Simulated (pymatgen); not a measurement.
# CoC₄N₆ seen with X-rays and with neutrons

CoC₄N₆ (space group Pnnm, No. 58), with a = 5.975 Å, b = 7.043 Å and c = 7.404 Å. The two patterns below are simulations from the same structure, for Cu Kα₁ radiation (1.5406 Å) and neutrons of 1 Å (without magnetic scattering). The axis Q = 4π sin θ/λ doesn’t depend on the wavelength, so lines of the same planes stand at the same place.

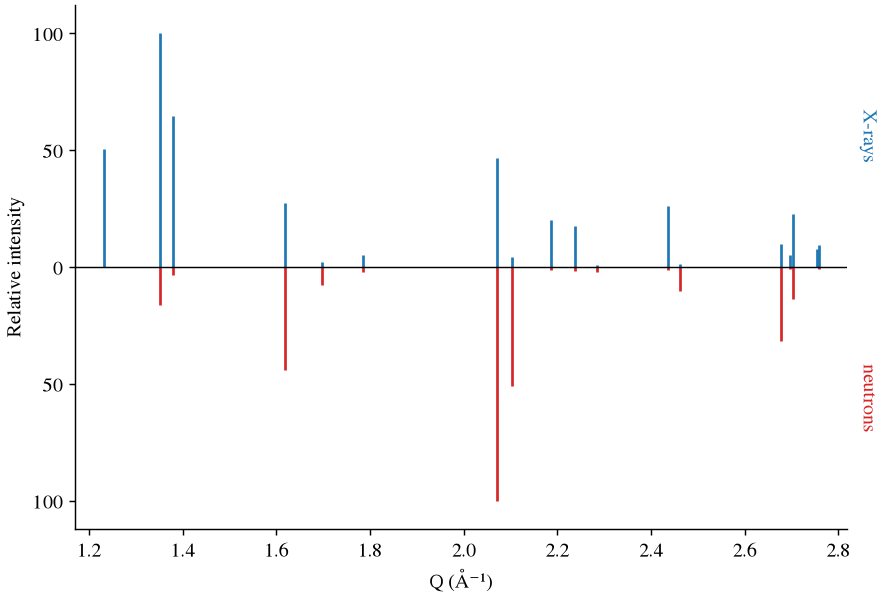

In the range that both cover, (101) (d = 4.650 Å) is the strongest line with X-rays and (120) (d = 3.034 Å) with neutrons. (120) goes from 47 % with X-rays to 100 % with neutrons. (101) goes from 100 % with X-rays to 16 % with neutrons. X-rays scatter from electrons, so Co with 27 of them outweighs C with 6, and the atoms' scattering falls off towards high Q. Neutrons scatter from nuclei, without such a fall-off, and with scattering lengths that have nothing to do with the number of electrons: 2.5 fm for Co, 9.4 fm for N and 6.6 fm for C. The X-ray pattern was computed with B factors of 0.3 to 0.5 Å², the neutron pattern with B factors of 1.0 to 1.4 Å². Both patterns are scaled to their strongest line in the range shown; lines under about 0.5 % are missing.

Run times and hardware (pymatgen, CoC4N6), all on 1 thread of AMD EPYC 7R43 (Zen 3), shared host:

| run | wall time |
| --- | --- |
| X-ray powder pattern | 3.7 s |
| neutron powder pattern | 2.2 s |
